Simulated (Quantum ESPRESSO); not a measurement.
# Grüneisen parameters and expansion of BAs (F-43m), part 5 of 9

Wanted: mode Grüneisen parameters of BAs and a free-energy fit over volumes.

Measurements to reproduce:
- volume expansion coefficient 11.55 1e-6/K near room temperature (given in “Basic Physical Properties of Cubic Boron Arsenide (three times its linear coefficient)”, 2019, arxiv:1911.11281)
- volume expansion coefficient 10.8 1e-6/K near room temperature (given in “Thermal expansion coefficients of high thermal conducting BAs and BP materials (three times its linear coefficient)”, 2019, arxiv:1906.04101)

Quantum ESPRESSO 7.5; DFT PBE+D3(BJ), scalar-relativistic, plane waves, GBRV ultrasoft pseudopotentials.

So far. Step 4 (Self-consistent run): On a basis chosen for the relaxed cell the pressure is 0.001 GPa, small enough for phonons. Step 6 (Zone-centre response): The Born charges sum to zero within 0.0036 e; the rest is removed before use. Acoustic frequencies in this log differ from zero by the error of the sum rule, which ph.x does not impose.

## (7) A displaced supercell

System of this step: BAs. The cell holds 54 atoms: 27 B and 27 As. Cell: a = 10.129 Å, b = 10.129 Å, c = 10.129 Å, α = 60.0°, β = 60.0°, γ = 60.0°. It derives from BAs, repeated 3×3×3.

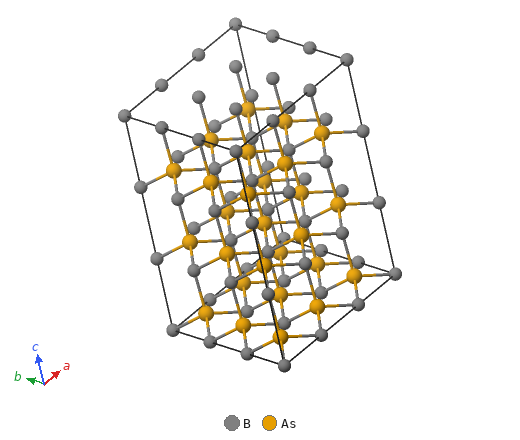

The cell of this step (boron grey, arsenic orange). Bonds to atoms that aren't drawn are left out. Some periodic images of atoms are drawn too.

Contents of disp-00002.in:

```
&CONTROL
  calculation = 'scf'
  prefix      = 'x'
  outdir      = './tmp'
  pseudo_dir  = './pseudo'
  tprnfor     = .true.
  disk_io     = 'none'
/
&SYSTEM
  ibrav           = 0
  nat             = 54
  ntyp            = 2
  ecutwfc         = 40.0
  ecutrho         = 240.0
  occupations     = 'fixed'
  nbnd            = 110
  vdw_corr        = 'grimme-d3'
  dftd3_version   = 4
  dftd3_threebody = .false.
/
&ELECTRONS
  conv_thr         = 1.0d-11
  mixing_beta      = 0.7
  electron_maxstep = 100
/
ATOMIC_SPECIES
 B      10.8100  B.upf
 As     74.9216  As.upf
CELL_PARAMETERS angstrom
     0.000000000    7.162637613    7.162637613
     7.162637613    0.000000000    7.162637613
     7.162637613    7.162637613    0.000000000
ATOMIC_POSITIONS crystal
 B      0.000000000   0.000000000   0.000000000
 B      0.333333333   0.000000000   0.000000000
 B      0.666666667   0.000000000   0.000000000
 B      0.000000000   0.333333333   0.000000000
 B      0.333333333   0.333333333   0.000000000
 B      0.666666667   0.333333333   0.000000000
 B      0.000000000   0.666666667   0.000000000
 B      0.333333333   0.666666667   0.000000000
 B      0.666666667   0.666666667   0.000000000
 B      0.000000000   0.000000000   0.333333333
 B      0.333333333   0.000000000   0.333333333
 B      0.666666667   0.000000000   0.333333333
 B      0.000000000   0.333333333   0.333333333
 B      0.333333333   0.333333333   0.333333333
 B      0.666666667   0.333333333   0.333333333
 B      0.000000000   0.666666667   0.333333333
 B      0.333333333   0.666666667   0.333333333
 B      0.666666667   0.666666667   0.333333333
 B      0.000000000   0.000000000   0.666666667
 B      0.333333333   0.000000000   0.666666667
 B      0.666666667   0.000000000   0.666666667
 B      0.000000000   0.333333333   0.666666667
 B      0.333333333   0.333333333   0.666666667
 B      0.666666667   0.333333333   0.666666667
 B      0.000000000   0.666666667   0.666666667
 B      0.333333333   0.666666667   0.666666667
 B      0.666666667   0.666666667   0.666666667
 As     0.085307765   0.083333333   0.083333333
 As     0.416666667   0.083333333   0.083333333
 As     0.750000000   0.083333333   0.083333333
 As     0.083333333   0.416666667   0.083333333
 As     0.416666667   0.416666667   0.083333333
 As     0.750000000   0.416666667   0.083333333
 As     0.083333333   0.750000000   0.083333333
 As     0.416666667   0.750000000   0.083333333
 As     0.750000000   0.750000000   0.083333333
 As     0.083333333   0.083333333   0.416666667
 As     0.416666667   0.083333333   0.416666667
 As     0.750000000   0.083333333   0.416666667
 As     0.083333333   0.416666667   0.416666667
 As     0.416666667   0.416666667   0.416666667
 As     0.750000000   0.416666667   0.416666667
 As     0.083333333   0.750000000   0.416666667
 As     0.416666667   0.750000000   0.416666667
 As     0.750000000   0.750000000   0.416666667
 As     0.083333333   0.083333333   0.750000000
 As     0.416666667   0.083333333   0.750000000
 As     0.750000000   0.083333333   0.750000000
 As     0.083333333   0.416666667   0.750000000
 As     0.416666667   0.416666667   0.750000000
 As     0.750000000   0.416666667   0.750000000
 As     0.083333333   0.750000000   0.750000000
 As     0.416666667   0.750000000   0.750000000
 As     0.750000000   0.750000000   0.750000000
K_POINTS automatic
 3 3 3 0 0 0
```

Started as:

```bash
$ OMP_NUM_THREADS=1 mpirun -n 4 pw.x -nk 4 -in disp-00002.in > disp-00002.out
```

Output:

```text
[banner, memory and clock lines left out]
Program PWSCF v.7.5

     Message from routine setup:
     using ibrav=0 with symmetry is DISCOURAGED, use correct ibrav instead

     G-vector sticks info

     bravais-lattice index     =            0
     lattice parameter (alat)  =      19.1420  a.u.
     unit-cell volume          =    4959.5872 (a.u.)^3
     number of atoms/cell      =           54
     number of atomic types    =            2
     number of electrons       =       216.00
     number of Kohn-Sham states=          110
     kinetic-energy cutoff     =      40.0000  Ry
     charge density cutoff     =     240.0000  Ry
     scf convergence threshold =      1.0E-11
     mixing beta               =       0.7000
     number of iterations used =            8  plain     mixing
     Exchange-correlation= SLA  PW   PBE  PBE
                           (   1   4   3   4   0   0   0)

     celldm(1)=  19.141979  celldm(2)=   0.000000  celldm(3)=   0.000000
     celldm(4)=   0.000000  celldm(5)=   0.000000  celldm(6)=   0.000000

     crystal axes: (cart. coord. in units of alat)
               a(1) = (   0.000000   0.707107   0.707107 )
               a(2) = (   0.707107   0.000000   0.707107 )
               a(3) = (   0.707107   0.707107   0.000000 )

     reciprocal axes: (cart. coord. in units 2 pi/alat)
               b(1) = ( -0.707107  0.707107  0.707107 )
               b(2) = (  0.707107 -0.707107  0.707107 )
               b(3) = (  0.707107  0.707107 -0.707107 )

     PseudoPot. # 1 for B  read from file:
     ./pseudo/B.upf
     Pseudo is Ultrasoft + core correction, Zval =  3.0
     Using radial grid of  781 points,  4 beta functions with:
                l(1) =   0
                l(2) =   0
                l(3) =   1
                l(4) =   1
     Q(r) pseudized with  8 coefficients,  rinner =    1.100   1.100   1.100

     PseudoPot. # 2 for As read from file:
     ./pseudo/As.upf
     Pseudo is Ultrasoft + core correction, Zval =  5.0
     Using radial grid of  875 points,  6 beta functions with:
                l(1) =   0
                l(2) =   0
                l(3) =   1
                l(4) =   1
                l(5) =   2
                l(6) =   2
     Q(r) pseudized with  8 coefficients,  rinner =    1.300   1.300   1.300
                                                       1.300   1.300

     atomic species   valence    mass     pseudopotential
     B                 3.00    10.81000     B ( 1.00)
     As                5.00    74.92160     As( 1.00)

      2 Sym. Ops. (no inversion) found

   Cartesian axes

     site n.     atom                  positions (alat units)
         1        B      tau(   1) = (   0.0000000   0.0000000   0.0000000  )
         2        B      tau(   2) = (   0.0000000   0.2357023   0.2357023  )
         3        B      tau(   3) = (   0.0000000   0.4714045   0.4714045  )
         4        B      tau(   4) = (   0.2357023   0.0000000   0.2357023  )
         5        B      tau(   5) = (   0.2357023   0.2357023   0.4714045  )
         6        B      tau(   6) = (   0.2357023   0.4714045   0.7071068  )
         7        B      tau(   7) = (   0.4714045   0.0000000   0.4714045  )
         8        B      tau(   8) = (   0.4714045   0.2357023   0.7071068  )
         9        B      tau(   9) = (   0.4714045   0.4714045   0.9428090  )
        10        B      tau(  10) = (   0.2357023   0.2357023   0.0000000  )
        11        B      tau(  11) = (   0.2357023   0.4714045   0.2357023  )
        12        B      tau(  12) = (   0.2357023   0.7071068   0.4714045  )
        13        B      tau(  13) = (   0.4714045   0.2357023   0.2357023  )
        14        B      tau(  14) = (   0.4714045   0.4714045   0.4714045  )
        15        B      tau(  15) = (   0.4714045   0.7071068   0.7071068  )
        16        B      tau(  16) = (   0.7071068   0.2357023   0.4714045  )
[...]
20        B      tau(  20) = (   0.4714045   0.7071068   0.2357023  )
        21        B      tau(  21) = (   0.4714045   0.9428090   0.4714045  )
        22        B      tau(  22) = (   0.7071068   0.4714045   0.2357023  )
        23        B      tau(  23) = (   0.7071068   0.7071068   0.4714045  )
        24        B      tau(  24) = (   0.7071068   0.9428090   0.7071068  )
        25        B      tau(  25) = (   0.9428090   0.4714045   0.4714045  )
        26        B      tau(  26) = (   0.9428090   0.7071068   0.7071068  )
        27        B      tau(  27) = (   0.9428090   0.9428090   0.9428090  )
        28        As     tau(  28) = (   0.1178511   0.1192473   0.1192473  )
        29        As     tau(  29) = (   0.1178511   0.3535534   0.3535534  )
        30        As     tau(  30) = (   0.1178511   0.5892557   0.5892557  )
        31        As     tau(  31) = (   0.3535534   0.1178511   0.3535534  )
        32        As     tau(  32) = (   0.3535534   0.3535534   0.5892557  )
        33        As     tau(  33) = (   0.3535534   0.5892557   0.8249579  )
        34        As     tau(  34) = (   0.5892557   0.1178511   0.5892557  )
        35        As     tau(  35) = (   0.5892557   0.3535534   0.8249579  )
        36        As     tau(  36) = (   0.5892557   0.5892557   1.0606602  )
        37        As     tau(  37) = (   0.3535534   0.3535534   0.1178511  )
        38        As     tau(  38) = (   0.3535534   0.5892557   0.3535534  )
        39        As     tau(  39) = (   0.3535534   0.8249579   0.5892557  )
        40        As     tau(  40) = (   0.5892557   0.3535534   0.3535534  )
        41        As     tau(  41) = (   0.5892557   0.5892557   0.5892557  )
        42        As     tau(  42) = (   0.5892557   0.8249579   0.8249579  )
        43        As     tau(  43) = (   0.8249579   0.3535534   0.5892557  )
[...]
47        As     tau(  47) = (   0.5892557   0.8249579   0.3535534  )
        48        As     tau(  48) = (   0.5892557   1.0606602   0.5892557  )
        49        As     tau(  49) = (   0.8249579   0.5892557   0.3535534  )
        50        As     tau(  50) = (   0.8249579   0.8249579   0.5892557  )
        51        As     tau(  51) = (   0.8249579   1.0606602   0.8249579  )
        52        As     tau(  52) = (   1.0606602   0.5892557   0.5892557  )
        53        As     tau(  53) = (   1.0606602   0.8249579   0.8249579  )
        54        As     tau(  54) = (   1.0606602   1.0606602   1.0606602  )

     DFT-D3 Dispersion Correction (no 3-body):
       Reference C6 values for interpolation:

         atom   Coordination number   C6
         B          0.000           214.36
         B          0.971           150.74
[...]
Davidson diagonalization with overlap
     ethr =  1.89E-09,  avg # of iterations =  7.0

     total energy              =   -1261.30421082 Ry
     estimated scf accuracy    <       0.00000032 Ry

     iteration # 10     ecut=    40.00 Ry     beta= 0.70
     Davidson diagonalization with overlap
     ethr =  1.48E-10,  avg # of iterations =  6.2

     total energy              =   -1261.30421104 Ry
     estimated scf accuracy    <       0.00000058 Ry

     iteration # 11     ecut=    40.00 Ry     beta= 0.70
     Davidson diagonalization with overlap
     ethr =  1.48E-10,  avg # of iterations =  2.0

     total energy              =   -1261.30421111 Ry
     estimated scf accuracy    <       0.00000010 Ry

     iteration # 12     ecut=    40.00 Ry     beta= 0.70
     Davidson diagonalization with overlap
     ethr =  4.71E-11,  avg # of iterations =  2.0

     total energy              =   -1261.30421106 Ry
     estimated scf accuracy    <       0.00000012 Ry

     iteration # 13     ecut=    40.00 Ry     beta= 0.70
     Davidson diagonalization with overlap
     ethr =  4.71E-11,  avg # of iterations =  4.0

     total energy              =   -1261.30421108 Ry
     estimated scf accuracy    <          5.0E-09 Ry

     iteration # 14     ecut=    40.00 Ry     beta= 0.70
     Davidson diagonalization with overlap
     ethr =  2.31E-12,  avg # of iterations =  5.2

     total energy              =   -1261.30421108 Ry
     estimated scf accuracy    <          1.0E-09 Ry

     iteration # 15     ecut=    40.00 Ry     beta= 0.70
     Davidson diagonalization with overlap
     ethr =  4.81E-13,  avg # of iterations =  3.6

     total energy              =   -1261.30421108 Ry
     estimated scf accuracy    <          3.2E-10 Ry

     iteration # 16     ecut=    40.00 Ry     beta= 0.70
     Davidson diagonalization with overlap
     ethr =  1.48E-13,  avg # of iterations =  3.4

     total energy              =   -1261.30421108 Ry
     estimated scf accuracy    <          8.9E-11 Ry

     iteration # 17     ecut=    40.00 Ry     beta= 0.70
     Davidson diagonalization with overlap
     ethr =  1.00E-13,  avg # of iterations =  2.8

     End of self-consistent calculation

          k = 0.0000 0.0000 0.0000 ( 21187 PWs)   bands (ev):

    -6.7440  -5.0339  -5.0255  -5.0241  -5.0241  -5.0241  -5.0241  -5.0228
    -5.0150  -4.4103  -4.4036  -4.4028  -4.4028  -4.4020  -4.3954  -2.9296
    -2.9246  -2.9238  -2.9225  -2.9224  -2.9217  -2.9217  -2.9210  -2.9210
    -2.9196  -2.9189  -2.9140   0.7838   0.7983   0.7993   0.7993   0.7999
     0.8001   0.8001   0.8002   0.8008   0.8009   0.8019   0.8160   1.9130
     1.9170   1.9202   1.9202   1.9203   1.9203   1.9235   1.9274   2.5751
     2.5771   2.5816   2.5827   2.5831   2.5835   2.5835   2.5839   2.5843
     2.5853   2.5896   2.5918   2.7150   2.7206   2.7220   2.7222   2.7236
     2.7298   5.1995   5.2061   5.2071   5.2086   5.2091   5.2092   5.2092
     5.2093   5.2098   5.2113   5.2122   5.2184   5.6063   5.6098   5.6132
     5.6141   5.6147   5.6151   5.6151   5.6155   5.6161   5.6170   5.6205
     5.6243   7.1332   7.1486   7.1502   7.1506   7.1527   7.1529   7.1531
     7.1531   7.1532   7.1532   7.1534   7.1537   7.1557   7.1560   7.1579
     7.1737   8.6593   8.6645   8.6698   9.9442   9.9458

          k = 0.2357 0.2357-0.2357 ( 21185 PWs)   bands (ev):

    -6.5414  -5.9467  -5.1897  -5.1855  -5.1816  -4.9774  -4.9733  -4.9692
    -4.5156  -4.5122  -4.5089  -4.0619  -3.7320  -3.7292  -3.7266  -3.5635
    -3.5598  -3.5562  -2.9204  -2.9162  -2.9158  -2.9157  -2.9152  -2.9111
[...]
7.6623   7.6693   8.3006   8.3083  10.3267  10.3350

          k = 0.4714 0.0000-0.0000 ( 21155 PWs)   bands (ev):

[...]
7.6967   7.6995   7.6996   7.7021   9.8945  10.5127

          k =-0.0000-0.4714 0.4714 ( 21169 PWs)   bands (ev):

[...]
7.0812   7.3287   7.3289   8.2906  10.2260  11.2061

          k =-0.2357 0.2357 0.2357 ( 21185 PWs)   bands (ev):

[...]
7.6648   7.6689   8.3040   8.3086  10.3314  10.3337

          k = 0.2357 0.2357 0.2357 ( 21185 PWs)   bands (ev):

[...]
7.6626   7.6666   8.3004   8.3047  10.3287  10.3311

          k = 0.0000 0.4714-0.0000 ( 21155 PWs)   bands (ev):

[...]
7.6950   7.6987   7.7000   7.7076   9.8945  10.4870

          k = 0.0000-0.4714-0.4714 ( 21169 PWs)   bands (ev):

[...]
7.0813   7.3247   7.3329   8.2905  10.2262  11.2170

          k =-0.4714 0.0000-0.4714 ( 21169 PWs)   bands (ev):

[...]
7.0791   7.3276   7.3328   8.2872  10.2245  11.2116

          k = 0.4714 0.0000-0.4714 ( 21169 PWs)   bands (ev):

[...]
1.0784   1.0819   1.5278   1.5319   2.1505   2.1513   2.1533   2.1579
     2.6350   3.0433   3.0475   3.5709   3.5725   3.5750   3.5761   3.8914
     3.9325   3.9375   3.9746   3.9774   4.0723   4.0757   4.1096   4.2392
     4.2414   4.4756   4.4785   4.4810   4.4842   4.6138   4.6179   4.6673
     4.6739   4.6756   4.6767   4.7097   4.8696   4.8714   4.8723   4.8738
     5.2296   5.2346   5.4037   5.4065   5.6202   5.6262   5.6931   5.6954
     5.8496   5.8974   5.9038   5.9048   5.9073   6.3760   6.3787   6.3800
     6.3840   6.5839   6.5900   6.7656   6.9995   7.0059   7.0069   7.0127
     7.0838   7.3249   7.3299   8.2939  10.2277  11.2167

     highest occupied, lowest unoccupied level (ev):     8.6698    9.8945

!    total energy              =   -1261.30421108 Ry
     estimated scf accuracy    <          7.0E-13 Ry

     The total energy is the sum of the following terms:
     one-electron contribution =     179.19448955 Ry
     hartree contribution      =      33.75953497 Ry
     xc contribution           =    -934.53121058 Ry
     ewald contribution        =    -538.41611203 Ry
     DFT-D3 Dispersion         =      -1.31091299 Ry

     convergence has been achieved in  17 iterations

     Forces acting on atoms (cartesian axes, Ry/au):

     atom    1 type  1   force =     0.00231629    0.00344082    0.00344082
     atom    2 type  1   force =    -0.00261268    0.00367700    0.00367700
     atom    3 type  1   force =    -0.00000009    0.00004649    0.00004649
     atom    4 type  1   force =    -0.00002161    0.00110610    0.00108723
     atom    5 type  1   force =    -0.00000626   -0.00008496   -0.00004667
     atom    6 type  1   force =     0.00000637   -0.00004630   -0.00008289
     atom    7 type  1   force =     0.00001815    0.00021170    0.00002959
     atom    8 type  1   force =     0.00000134   -0.00007907   -0.00007611
     atom    9 type  1   force =    -0.00001640    0.00002876    0.00021289
     atom   10 type  1   force =    -0.00002161    0.00108723    0.00110610
     atom   11 type  1   force =    -0.00000626   -0.00004667   -0.00008496
     atom   12 type  1   force =     0.00000637   -0.00008289   -0.00004630
     atom   13 type  1   force =    -0.00005758   -0.00000936   -0.00000936
     atom   14 type  1   force =     0.00000014   -0.00002484   -0.00002484
     atom   15 type  1   force =     0.00005750   -0.00000992   -0.00000992
     atom   16 type  1   force =    -0.00007408   -0.00000338    0.00001145
[...]
atom   47 type  2   force =    -0.00028870   -0.00027472    0.00023870
     atom   48 type  2   force =     0.00000015    0.00006884    0.00006863
     atom   49 type  2   force =     0.00000194   -0.00004879   -0.00005229
     atom   50 type  2   force =    -0.00000040    0.00001868    0.00003841
     atom   51 type  2   force =    -0.00000041    0.00003767    0.00001904
     atom   52 type  2   force =     0.00006743    0.00000130    0.00000130
     atom   53 type  2   force =    -0.00000025    0.00001885    0.00001885
     atom   54 type  2   force =    -0.00006696    0.00000178    0.00000178

     Total force =     0.017868     Total SCF correction =     0.000002
     Message from routine punch:
     Nothing written, as per user request (disk_io='none')
```

Run time: 11 min. Hardware: 4 MPI ranks of Arm Neoverse V2, shared host.

Numbers from this step:

* gap on the k-mesh: 1.225 eV

Force (size) by element, in eV/Å:

```
element  atoms   mean  spread (r.m.s.)  least  largest
      B     27  0.016            0.038  0.000    0.150
     As     27  0.023            0.075  0.001    0.402
```

The atoms with the largest values:

| atom | x, y, z (Å) | force (eV/Å) |
| --- | --- | --- |
| As28 | 1.19, 1.21, 1.21 | 0.008, -0.284, -0.284 |
| B2 | 0.00, 2.39, 2.39 | -0.067, 0.095, 0.095 |
| B1 | 0.00, 0.00, 0.00 | 0.060, 0.088, 0.088 |
| B4 | 2.39, 0.00, 2.39 | -0.001, 0.028, 0.028 |
| B10 | 2.39, 2.39, 0.00 | -0.001, 0.028, 0.028 |
| As29 | 1.19, 3.58, 3.58 | -0.006, 0.020, 0.020 |
| As30 | 1.19, 5.97, 5.97 | 0.006, 0.019, 0.019 |
| As31 | 3.58, 1.19, 3.58 | 0.014, -0.013, 0.012 |

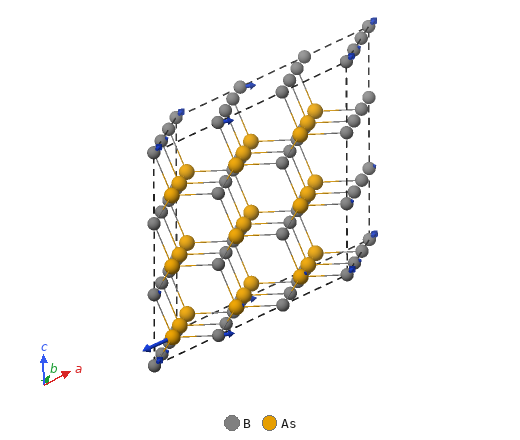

Force as arrows, the longest 0.402 eV/Å. Bonds to atoms that aren't drawn are left out. Some periodic images of atoms are drawn too.

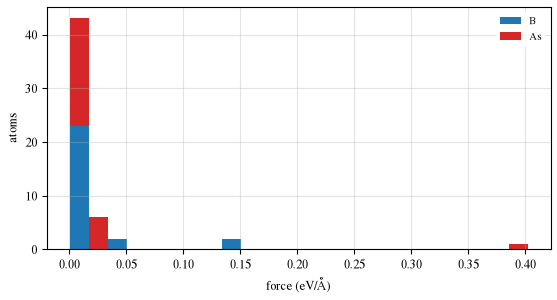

Force as a stacked histogram.

At this level the gap is 1.22 eV on the k-mesh of the self-consistent run, which can miss the band edges.

## (8) A displaced supercell

One atom (for the harmonic constants) or a pair of atoms (for the cubic ones) is moved by a few hundredths of an ångström; the forces on all atoms give a column of force constants. The threshold is tight because the forces are small.

disp-00001.in, as its differences from disp-00002.in of step 7:

```diff
@@ -33,3 +33,3 @@
 ATOMIC_POSITIONS crystal
- B      0.000000000   0.000000000   0.000000000
+ B      0.001974431   0.000000000   0.000000000
  B      0.333333333   0.000000000   0.000000000
@@ -60,3 +60,3 @@
  B      0.666666667   0.666666667   0.666666667
- As     0.085307765   0.083333333   0.083333333
+ As     0.083333333   0.083333333   0.083333333
  As     0.416666667   0.083333333   0.083333333
```

Started as:

```bash
$ OMP_NUM_THREADS=1 mpirun -n 4 pw.x -nk 4 -in disp-00001.in > disp-00001.out
```

Output:

```text
[banner, memory and clock lines left out]
Program PWSCF v.7.5

     Message from routine setup:
     using ibrav=0 with symmetry is DISCOURAGED, use correct ibrav instead

     G-vector sticks info

     bravais-lattice index     =            0
     lattice parameter (alat)  =      19.1420  a.u.
     unit-cell volume          =    4959.5872 (a.u.)^3
     number of atoms/cell      =           54
     number of atomic types    =            2
     number of electrons       =       216.00
[...]
atom    1 type  1   force =    -0.00035031   -0.00936931   -0.00936931
     atom    2 type  1   force =     0.00022045    0.00030221    0.00030221
     atom    3 type  1   force =    -0.00021652    0.00028742    0.00028742
[...]
atom   53 type  2   force =     0.00007992   -0.00000933   -0.00000933
     atom   54 type  2   force =    -0.00000001   -0.00002457   -0.00002457

     Total force =     0.015676     Total SCF correction =     0.000001
     Message from routine punch:
     Nothing written, as per user request (disk_io='none')
[key lines of the parts left out:]
!    total energy              =   -1261.30425624 Ry
convergence has been achieved in  18 iterations
```

The job ended after 12 min (4 MPI ranks; 48 min of CPU time).

[end of part 5 of 9]

[Logs are printed without paths, hosts, clocks, repeated set-up lines and the standing remarks that a program may print on its own settings, such as how far it seeks lower states.]

[Hosts, paths, dates, database ids (printed as entryN), source tags and the programs' standing remarks are cut or masked in the printed files.]

[A step with changed settings may run another functional than the one named; its input shows which.]

[Of the runs on displaced cells, only some may be shown.]
